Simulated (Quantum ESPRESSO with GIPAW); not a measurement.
# NMR shielding of Si₃N₄ under strain

Si₃N₄ (space group I4̄3d, No. 220). GIPAW with PBEsol, as programmed for Quantum ESPRESSO, gave the shielding tensors, with the atoms relaxed in each cell. The cell was strained along its z axis alone, from −2.0 to 2.0 %. Lines are parabolas through the points.

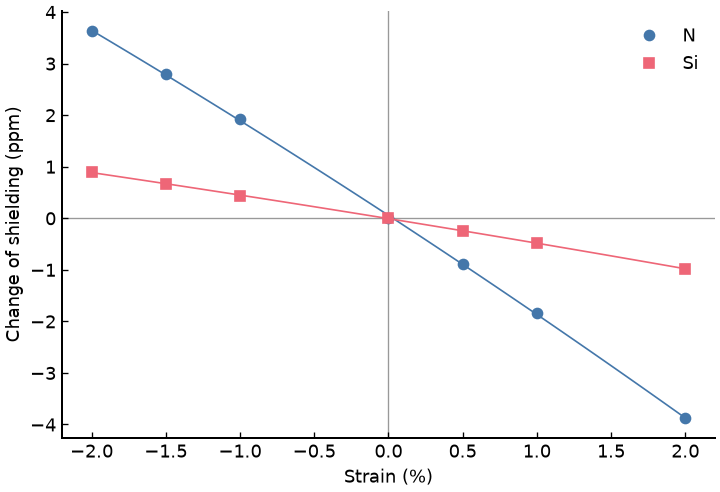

| strain (%) | mean bond at N (Å) | N (ppm) | Si (ppm) |
| --- | --- | --- | --- |
| −2.0 | 1.741 | 112.1 | 372.4 |
| −1.5 | 1.744 | 111.2 | 372.2 |
| −1.0 | 1.747 | 110.4 | 372.0 |
| 0.0 | 1.752 | 108.4 | 371.5 |
| 0.5 | 1.755 | 107.6 | 371.3 |
| 1.0 | 1.758 | 106.6 | 371.0 |
| 2.0 | 1.764 | 104.6 | 370.6 |

N moves more, by −1.9 ppm for 1 % of strain near zero. The shift changes the opposite way, as it counts down from a reference: δ = σ(reference) − σ. Zero strain is the given cell, which needn't be this functional's own rest cell. NMR of Si₃N₄ has been measured on another structure (P31c).

Values given without a source come from calculations.

Measured cost of this study's runs, whether or not they are used above (PBEsol, Si3N4, 14 atoms, k-mesh 4×4×4, cutoff 55 Ry), all on 4 MPI ranks of Arm Neoverse V1, shared host:

| program | run | runs | wall time |
| --- | --- | --- | --- |
| Quantum ESPRESSO's pw.x | SCF | 7 | 36 to 58 s each |
| Quantum ESPRESSO's gipaw.x | NMR shieldings | 7 | 6.1 to 10 min each |

Each time is that of one step. Some steps read the files of earlier runs, which need not all be listed here.

[This study's Quantum ESPRESSO runs used a patched development version (8.0dev).]
